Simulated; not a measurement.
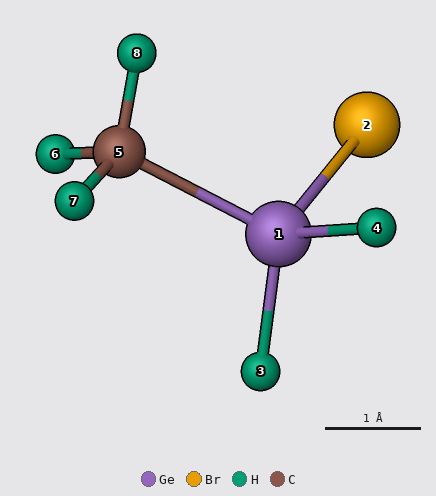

**Figure 1.** The starting structure (ball-and-stick view, seen at a tilt; atoms are numbered from 1 in the order of the input). Sticks mark near contacts.

## Geometry relaxation, with input and output: CH₅BrGe

System: CH₅BrGe.
Method: RKS PBE0-D4/def2-TZVP.

Figures and captions count atoms from 1; the log counts them from 0 in places.

**Log**
```
Functional definition: PBE0
  name "PBE0"
  cite "Adamo & Barone, J. Chem. Phys. 110, 6158 (1999) doi:10.1063/1.478522"
  cite "Perdew, Burke & Ernzerhof, Phys. Rev. Lett. 77, 3865 (1996) doi:10.1103/PhysRevLett.77.3865"
  parent pbe
  parameter a = 0.25
  parameter kappa = 0.804
  parameter beta = 0.06672455060314922
  exchange = (1 - a)*pbe_x(kappa = kappa, mu = beta*pi^2/3) + a*exact_x
  correlation = pbe_c(beta = beta)
1214 factors; their error is unknown
mean field evaluation 1: about -127662.4697 eV, gradient 5.0e1 eV
mean field evaluation 2: about -127659.8805 eV, gradient 5.7e1 eV
mean field evaluation 4: about -127667.5800 eV, gradient 1.4e0 eV
mean field evaluation 8: about -127668.2851 eV, gradient 6.0e-2 eV
mean field evaluation 16: about -127668.2851 eV, gradient 8.2e-6 eV
mean field -127668.28506388 eV, -4691.7229394259 hartree, gradient 8.2e-6 eV, S^2 0.000000; 0 other end points of the search recorded, 0 dependent functions left out
the calculation of the forces begins
reference -127668.28509303 eV, -4691.7229404970 hartree; 39, 39 occupied and 118, 118 virtual orbitals, 1214 factors
relax step   1: F+E_penalty+E_count = -127668.41409802 eV  Δ(F+E_penalty+E_count) = +0.000e0 eV  max|allowed force component| = 2.938e-2 eV/Å  Δτ_max = 0.0000 Å  (27 SCF iters, accepted)
these checks for a lower state are left out or cut short: starts, cluster_reference, orbital_swaps, neighbouring_geometries, increment
1214 factors; their error is unknown
mean field -127668.28510762 eV, -4691.7229410333 hartree, gradient 1.6e-5 eV, S^2 0.000000; 0 other end points of the search recorded, 0 dependent functions left out
the calculation of the forces begins
reference -127668.28513677 eV, -4691.7229421046 hartree; 39, 39 occupied and 118, 118 virtual orbitals, 1214 factors
relax step   2: F+E_penalty+E_count = -127668.41415310 eV  Δ(F+E_penalty+E_count) = -5.508e-5 eV  max|allowed force component| = 5.844e-3 eV/Å  Δτ_max = 0.0028 Å  (32 SCF iters, accepted)
these checks for a lower state are left out or cut short: starts, cluster_reference, orbital_swaps, neighbouring_geometries, increment
1214 factors; their error is unknown
mean field -127668.28510962 eV, -4691.7229411069 hartree, gradient 1.6e-5 eV, S^2 0.000000; 0 other end points of the search recorded, 0 dependent functions left out
the calculation of the forces begins
reference -127668.28513877 eV, -4691.7229421781 hartree; 39, 39 occupied and 118, 118 virtual orbitals, 1214 factors
relax step   3: F+E_penalty+E_count = -127668.41415959 eV  Δ(F+E_penalty+E_count) = -6.496e-6 eV  max|allowed force component| = 3.250e-3 eV/Å  Δτ_max = 0.0012 Å  (32 SCF iters, accepted)
1214 factors; their error is unknown
mean field evaluation 32: about -127667.5829 eV, gradient 1.6e-4 eV
```

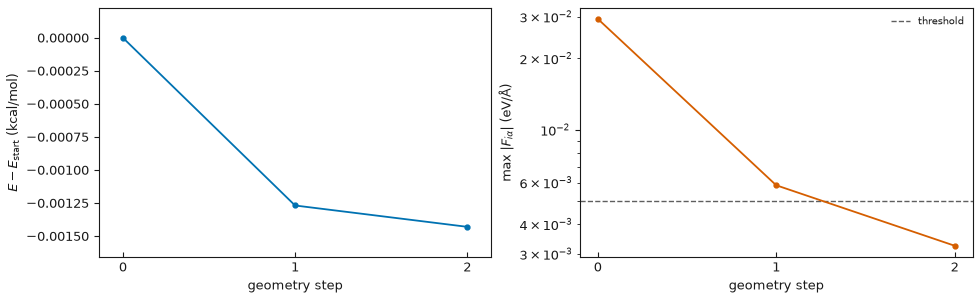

**Figure 2.** Progress of the relaxation, step by step (the first geometry is step 0 here and step 1 in the log). After 2 geometry steps the energy has fallen by next to nothing (0.0 kcal/mol). The largest force component goes from 0.029 to 0.0032 eV/Å. No atom moves by more than 0.005 Å after the best rigid fit.

```
mean field -127668.28510962 eV, -4691.7229411069 hartree, gradient 1.6e-5 eV, S^2 0.000000; 1 other end points of the search recorded, 0 dependent functions left out
the calculation of the forces begins
reference -127668.28513877 eV, -4691.7229421781 hartree; 39, 39 occupied and 118, 118 virtual orbitals, 1214 factors
Total energy: -127668.41418874 eV, -4691.7276846770 hartree
Atom 0 at    -0.485386    -0.833079    -0.618328 Å, force    -0.001650     0.000224     0.000345 eV/Å
Atom 1 at     1.692682    -1.260240    -1.291453 Å, force     0.003250    -0.000908    -0.001022 eV/Å
Atom 2 at    -1.391392    -1.367626    -1.737154 Å, force    -0.000194    -0.000037     0.000078 eV/Å
Atom 3 at    -0.695167    -1.626880     0.679440 Å, force    -0.000659     0.000348     0.000202 eV/Å
Atom 4 at    -0.660208     1.083018    -0.362822 Å, force    -0.002037    -0.000692    -0.000238 eV/Å
Atom 5 at    -0.444451     1.601652    -1.296748 Å, force     0.000280     0.000498    -0.000215 eV/Å
Atom 6 at    -1.677491     1.323084    -0.047200 Å, force     0.000120     0.000084     0.000408 eV/Å
Atom 7 at     0.039697     1.419688     0.401694 Å, force     0.000889     0.000484     0.000442 eV/Å
Dipole moment:    -0.422575     0.250420     0.148552 e Å
```

**Trajectory as extended XYZ (Å, eV, eV/Å), 3 frames, from step=1 to step=3**
```
8
Properties=species:S:1:pos:R:3:forces:R:3 step=1 energy=-127668.41410
Ge   -0.4868   -0.8324   -0.6165    0.0294  -0.0124  -0.0283
Br    1.6924   -1.2604   -1.2930   -0.0174   0.0049   0.0094
H    -1.3899   -1.3679   -1.7375   -0.0052   0.0024   0.0057
H    -0.6948   -1.6281    0.6799   -0.0035   0.0013   0.0066
C    -0.6603    1.0837   -0.3627   -0.0099  -0.0074   0.0031
H    -0.4439    1.6011   -1.2971    0.0028   0.0013   0.0014
H    -1.6778    1.3241   -0.0480    0.0014   0.0033   0.0016
H     0.0393    1.4194    0.4023    0.0023   0.0066   0.0005
8
Properties=species:S:1:pos:R:3:forces:R:3 step=2 energy=-127668.41415
Ge   -0.4853   -0.8331   -0.6187    0.0018  -0.0007   0.0022
Br    1.6936   -1.2599   -1.2913   -0.0058   0.0001   0.0000
H    -1.3925   -1.3673   -1.7367    0.0029  -0.0006  -0.0021
H    -0.6951   -1.6265    0.6791    0.0003  -0.0022   0.0021
C    -0.6602    1.0828   -0.3627   -0.0021  -0.0006  -0.0025
H    -0.4442    1.6010   -1.2968    0.0007   0.0039   0.0000
H    -1.6776    1.3232   -0.0474    0.0005  -0.0011   0.0000
H     0.0395    1.4194    0.4019    0.0018   0.0012   0.0003
8
Properties=species:S:1:pos:R:3:forces:R:3 step=3 energy=-127668.41416
Ge   -0.4854   -0.8331   -0.6183   -0.0016   0.0002   0.0003
Br    1.6927   -1.2602   -1.2915    0.0032  -0.0009  -0.0010
H    -1.3914   -1.3676   -1.7372   -0.0002   0.0000   0.0001
H    -0.6952   -1.6269    0.6794   -0.0007   0.0003   0.0002
C    -0.6602    1.0830   -0.3628   -0.0020  -0.0007  -0.0002
H    -0.4445    1.6017   -1.2967    0.0003   0.0005  -0.0002
H    -1.6775    1.3231   -0.0472    0.0001   0.0001   0.0004
H     0.0397    1.4197    0.4017    0.0009   0.0005   0.0004
```

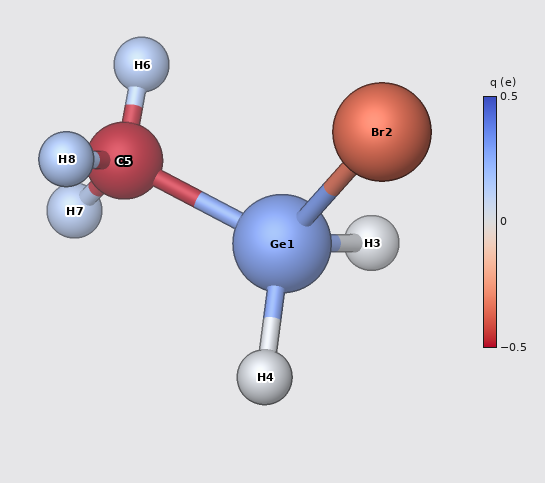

**Figure 3.** Mulliken charges, as the colour of each atom (ball-and-stick view, seen at a tilt; atoms are numbered from 1 in the order of the input; Mulliken charges depend strongly on the basis). By element: Ge +0.31, Br −0.34, H +0.02 to +0.16 and C −0.48 e.

The run was set up as follows.

**The input**
```yaml
crystal:
  periodic: [false, false, false]
  atoms:
    - {symbol: Ge, position_ang: [-0.486806, -0.832414, -0.616549]}
    - {symbol: Br, position_ang: [1.692414, -1.260378, -1.292972]}
    - {symbol: H, position_ang: [-1.389860, -1.367872, -1.737454]}
    - {symbol: H, position_ang: [-0.694817, -1.628096, 0.679853]}
    - {symbol: C, position_ang: [-0.660284, 1.083723, -0.362703]}
    - {symbol: H, position_ang: [-0.443919, 1.601142, -1.297119]}
    - {symbol: H, position_ang: [-1.677788, 1.324073, -0.047953]}
    - {symbol: H, position_ang: [0.039343, 1.419439, 0.402326]}
basis:
  gaussian: {orbitals: def2-TZVP}
hamiltonian: {xc: pbe0, dispersion: d4}
relax: {f_tol: 0.005, max_steps: 200}
```

Launch command:
```bash
dft run in.yaml --threads 8 --pin off --events-out ev --progress --plain --max-ram 19148MiB
```

**Key numbers**

```json
{"quantity": "outcome", "value": "converged"}
{"quantity": "total energy", "value": "−127668.4142 eV"}
{"quantity": "mean-field energy", "value": "−127668.2851 eV"}
{"quantity": "dispersion energy", "value": "−0.1290 eV"}
{"quantity": "SCF solution under orbital rotations", "value": "stable"}
{"quantity": "largest force (length of the vector) at the end", "value": "0.004 eV/Å"}
{"quantity": "dipole moment", "value": "2.46 D"}
{"quantity": "hardware", "value": "8 threads of Intel Xeon, 31 GiB of memory available, shared host"}
{"quantity": "wall time", "value": "3.3 s (CPU time 21 s)"}
{"quantity": "peak memory", "value": "0.49 GiB"}
```
